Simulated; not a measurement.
**Single-point calculation of Ge**

- system: Ge (P6₃/mmc, 4 atoms in the cell)
- method: DFT r2SCAN, scalar-relativistic, plane waves, PAW, no spin polarisation

The structure derives from a Materials Project entry. It belongs to a series of runs on one base structure; here: the database's cell and atoms. Figures and captions count atoms from 1; the log counts them from 0 in places.

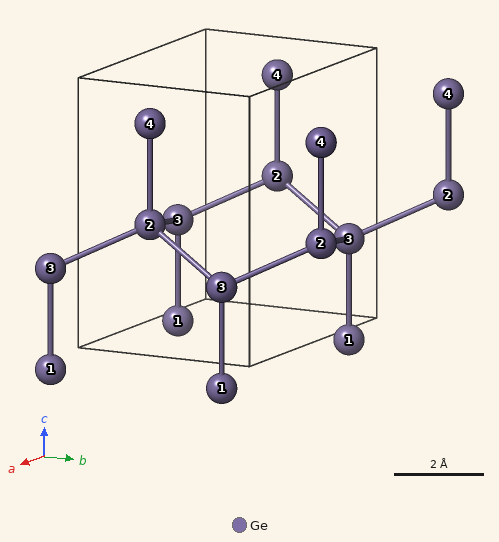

Fig. 1: The structure (ball-and-stick view of the cell of the calculation, repeated 2 × 2 × 1, seen at an oblique angle; atoms are numbered from 1 in the order of the input).

### The input
```yaml
crystal:
  lattice:
    - [3.9975858431, 0.0, 0.0]
    - [-1.9987929216, 3.462010894, 0.0]
    - [0.0, 0.0, 6.59937795]
  atoms:
    - { symbol: Ge, position: [0.66666667, 0.33333333, 0.06290125] }
    - { symbol: Ge, position: [0.33333333, 0.66666667, 0.56290125] }
    - { symbol: Ge, position: [0.66666667, 0.33333333, 0.43709875] }
    - { symbol: Ge, position: [0.33333333, 0.66666667, 0.93709875] }
basis:
  ecutwfc: 500
kpoints:
  mp_grid: { grid: [12, 12, 6] }
hamiltonian:
  xc: r2scan
scf:
  occupations: { method: gaussian, width: 0.01 }
output:
  forces: true
  stress: true
  eigenvalues: true
  populations: true
```

Command:
```bash
dft run input.yaml --threads 1 --pin off --max-ram 2560MiB --backend cpu --events-out ev --progress --plain --runs-dir out
```

### What the program printed
```
Engine: dft, aarch64-unknown-linux-gnu
Pseudopotentials: kind: paw
Pseudopotential: Ge, paw, valence charge 14, recommended cutoff 500 eV (meta_gga), Ge.paw
Functional definition: r2SCAN
  parameter k0 = 0.174
  parameter k1 = 0.065
  parameter a1 = 4.9479
  exchange = r2scan_x(k0 = k0, k1 = k1, a1 = a1)
  correlation = r2scan_c
Crystal: 4 atoms, lattice volume = 91.333 Å³
Basis set: ecut = 500 eV, 2311 PW (Γ), exchange–correlation on 120×120×200 points (64 copies of the dense FFT grid, shifted against one another)
Bands: 34, of which v1, the nominal top of the filled ones, is band 28 counted from 1 (27 counted from 0)
Symmetry: 24 space group operations
Space group: P63/mmc (ITA 194), of the structure as read, at distance tolerance 4.5e-5 Å
k-points: 76 of 864
Non-local potential: Ge, projectors of the file, l = 0: 2, l = 1: 2, l = 2: 3, l = 3: 1
PAW form: soft (Blöchl's): semilocal exchange-correlation on the pseudo side does not see the compensation charge
PAW frozen core: Ge, regenerated for the run's functional (the file was generated under x = pbe(κ = 0.804, μ = 0.2195149727645171), c = pbe(β = 0.06672455060314922))
PAW one-centre angular grid: Ge, 590 points (default); XC on 160 Gauss nodes
Initial density: superposition of atomic densities (neutral atoms: chi_scale 0, normalization atom), corrected by the library's trained network
Initial wavefunctions: pseudopotential atomic-orbital guess
Functional: x = r2scan, c = r2scan; τ floored in thin density (d = 2e-4 eV/Å³)
SCF iter   1: F=—  HF=-17211.537899 eV  |F-HF|=—  |Δ(HF+E_count)|=         —  Δρ=6.45e-3  dr2=1.27e-2  dr2_τ=8.88e-3  ethr=1.77e-3  ⟨swp⟩=6.5  Hψ=9784  notcnv=0
preconditioner: auto → Resta (q_TF=auto, 2.515 Å⁻¹)  ε∞=2.5  [insulator: Δε(μ)=0.054 eV  Ē_g=23.517 eV  σ=0.010 eV  W_gap=1.00  n_scr=22 (ndim 8)  ℏωp=29.1 eV  f_vac=0.073  D(μ)=0.00/eV (n_scr^D=0)  ε∞_Penn≈2.5]
SCF iter   2: F=—  HF=-17211.556773 eV  |F-HF|=—  |Δ(HF+E_count)|=   1.89e-2  Δρ=1.69e-3  dr2=1.08e-3  dr2_τ=4.93e-5  ethr=2.27e-5  ⟨swp⟩=3.0  Hψ=5971  notcnv=0  defer=109
SCF iter   3: F=—  HF=-17211.556884 eV  |F-HF|=—  |Δ(HF+E_count)|=   1.10e-4  Δρ=1.20e-3  dr2=4.71e-4  dr2_τ=5.02e-6  ethr=1.94e-6  ⟨swp⟩=2.0  Hψ=4891  notcnv=0  defer=109
SCF iter   4: F=—  HF=-17211.556974 eV  |F-HF|=—  |Δ(HF+E_count)|=   9.00e-5  Δρ=4.61e-5  dr2=1.42e-6  dr2_τ=7.93e-8  ethr=8.40e-7  ⟨swp⟩=2.0  Hψ=3350  notcnv=0  defer=109
SCF iter   5: F=—  HF=-17211.556972 eV  |F-HF|=—  |Δ(HF+E_count)|=   1.90e-6  Δρ=1.79e-5  dr2=2.49e-7  dr2_τ=4.08e-9  ethr=2.53e-9  ⟨swp⟩=2.0  Hψ=4603  notcnv=0  defer=109
SCF iter   6: F=-17211.556972 eV  HF=-17211.556972 eV  |F-HF|=5.46e-11  |Δ(HF+E_count)|=   1.70e-7  Δρ=2.27e-6  dr2=5.55e-9  dr2_τ=3.06e-10  ethr=1.79e-10  ⟨swp⟩=8.8  Hψ=9160  notcnv=0
SCF 1 converged in 6 iterations: F = -17211.556972 eV  dr2 = 5.55e-9
  greatest PAW one-centre occupation: 0.998 electrons in one spin orbital (limit 2), on the Ge atom at site 3 (counted from 0), in its partial waves of l = 2
SCF converged after 6 iterations
Free energy (F): -17211.556972 eV
Harris-Foulkes:  -17211.556972 eV  (|F-HF|=5.46e-11)
Internal energy: -17211.556972 eV  (E = F + TS)
E sigma→0 (E₀):  -17211.556972 eV
Fermi energy:    8.485927 eV
--- Per-component energies (eV) ---
  E_band       = -640.951888
  E_kinetic    = 443.979945
  E_local      = -9927.214563  (includes V_loc(G=0)·N_el)
  E_nonlocal   = 1680.086531
  E_hartree    = 4360.683266
  E_xc         = -276.344120
  E_vxc        = -271.534879  (∫ρ·V_xc dr)
  E_paw        = -8136.679465  (= ΣΔE_a)
  E_vpaw       = -1302.880418  (= ΣTr[D̂ρ^β])
  E_aug_tail   = 0.000065  (compensation charges beyond the density's cutoff)
  E_vtau       = 15.244066  (kinetic-family band-sum trace: ∫τ·v_τ [+ j·A + Jᵃ·Aᵃ] dr)
  E_ewald      = -5351.725568
  E_core_change = -4.343063  (= ΣΔE_core)
  E_smearing   = -0.000000  (= −TS)
  E_closure    = -0.000000  (closes the sum)
  Σ components = -17211.556972   (vs F -17211.556972, Δ=0.00e0)
--- Forces (eV/Å), atoms counted from 1 ---
  atom   1  Ge    -0.00000000     0.00000000     0.00214149
  atom   2  Ge    -0.00000000    -0.00000000     0.00214149
  atom   3  Ge    -0.00000000     0.00000000    -0.00214149
  atom   4  Ge     0.00000000    -0.00000000    -0.00214149
  max |Σ_I F_I| component: 2.31e-17 eV/Å
--- Stress (GPa, compression-positive) ---
       -0.085383      -0.000000       0.000000
       -0.000000      -0.085383       0.000000
        0.000000       0.000000       0.060065
  P = ⅓ Tr σ = -0.0369 GPa (-0.369 kbar)
--- Band table (eV; the first three rows and the last of 76) ---
  k-point 0: bands = ["-17.1772", "-17.1772", "-17.1378", "-17.1367", "-17.1367", "-17.1243", "-17.1092", "-17.1092", "-17.0536", "-17.0536", "-16.9214", "-16.9214", "-16.9120", "-16.8956", "-16.8906", "-16.8906", "-16.8668", "-16.8668", "-16.8394", "-16.8394", "-4.9785", "-2.8367", "0.4481", "6.7628", "6.7628", "8.1526", "8.4426", "8.4426", "8.5285", "8.7218", "10.7508", "10.7508", "11.2600", "13.1533"]
  k-point 1: bands = ["-17.1752", "-17.1752", "-17.1414", "-17.1414", "-17.1366", "-17.1248", "-17.1041", "-17.1041", "-17.0574", "-17.0574", "-16.9186", "-16.9186", "-16.9113", "-16.8970", "-16.8921", "-16.8921", "-16.8650", "-16.8650", "-16.8412", "-16.8412", "-4.8908", "-3.1148", "0.9043", "6.6913", "6.8403", "6.8403", "8.2571", "8.2571", "8.6195", "9.8158", "10.9388", "10.9388", "11.3833", "12.9526"]
  k-point 2: bands = ["-17.1695", "-17.1695", "-17.1509", "-17.1509", "-17.1334", "-17.1266", "-17.0931", "-17.0931", "-17.0672", "-17.0672", "-16.9118", "-16.9118", "-16.9090", "-16.9007", "-16.8966", "-16.8966", "-16.8599", "-16.8599", "-16.8461", "-16.8461", "-4.6312", "-3.6715", "1.9908", "4.9942", "7.0664", "7.0664", "7.8500", "7.8500", "8.8875", "9.7961", "11.3768", "11.3768", "12.4769", "12.4769"]
  k-point 75: bands = ["-17.1932", "-17.1932", "-17.1698", "-17.1698", "-17.1011", "-17.1011", "-17.0309", "-17.0309", "-17.0054", "-17.0054", "-16.9884", "-16.9884", "-16.9496", "-16.9496", "-16.9186", "-16.9186", "-16.8431", "-16.8431", "-16.8150", "-16.8150", "-1.7211", "-1.7211", "-0.1179", "-0.1179", "3.8852", "3.8852", "6.1878", "6.1878", "9.8574", "9.8574", "12.7563", "12.7563", "14.5282", "14.5282"]
--- Löwdin populations: 4 sites ---
  site symbol       q [e]
     0     Ge     13.9782
     1     Ge     13.9782
     2     Ge     13.9782
     3     Ge     13.9782
  spilling = 0.001556 (of n_electrons = 56.000000)
```

### File populations.tsv
```
# site	symbol	l	j	q
# orbitals = lowdin
# n_electrons = 56.000000
# spilling = 0.001556
0	Ge	0_4S	-	1.303563
0	Ge	1_4P	-	2.678323
0	Ge	2_3D	-	9.996331
1	Ge	0_4S	-	1.303563
1	Ge	1_4P	-	2.678323
1	Ge	2_3D	-	9.996331
2	Ge	0_4S	-	1.303563
2	Ge	1_4P	-	2.678323
2	Ge	2_3D	-	9.996331
3	Ge	0_4S	-	1.303563
3	Ge	1_4P	-	2.678323
3	Ge	2_3D	-	9.996331
```

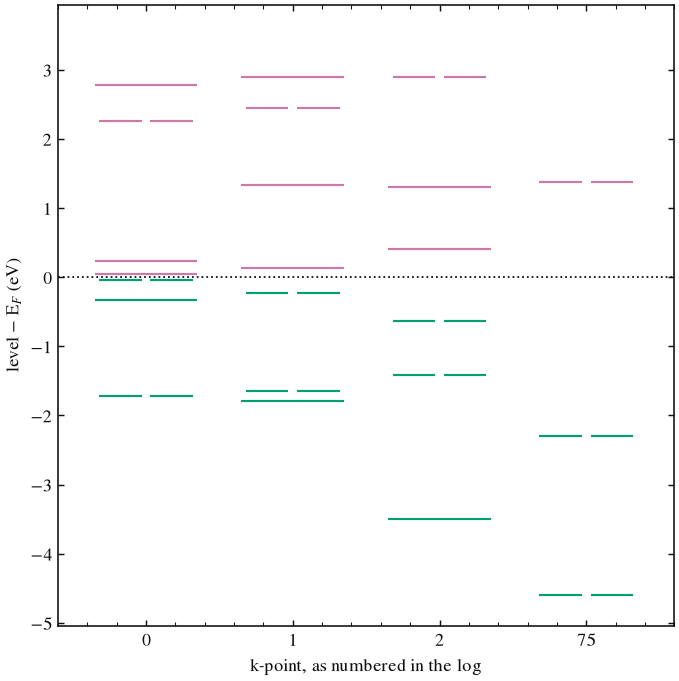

Fig. 2: Kohn–Sham levels near the Fermi level (dotted) at the few k-points that the log prints; levels within 0.02 eV of each other stand side by side. Among these points the highest filled and lowest empty levels are 0.09 eV apart, which is the gap on the mesh.

### Results in brief

```tsv
quantity	value
outcome	converged
space group (tolerance 0.01 Å)	P6₃/mmc (194)
electrons treated	56
free energy	−17211.5570 eV
Fermi energy	8.486 eV
gap on the k-point mesh	0.09 eV
pressure	−0.04 GPa
largest force (length of the vector)	0.002 eV/Å
hardware	1 thread of Arm Neoverse V2, 24 GiB of memory available, shared host
wall time	36 s
peak memory	0.65 GiB
```
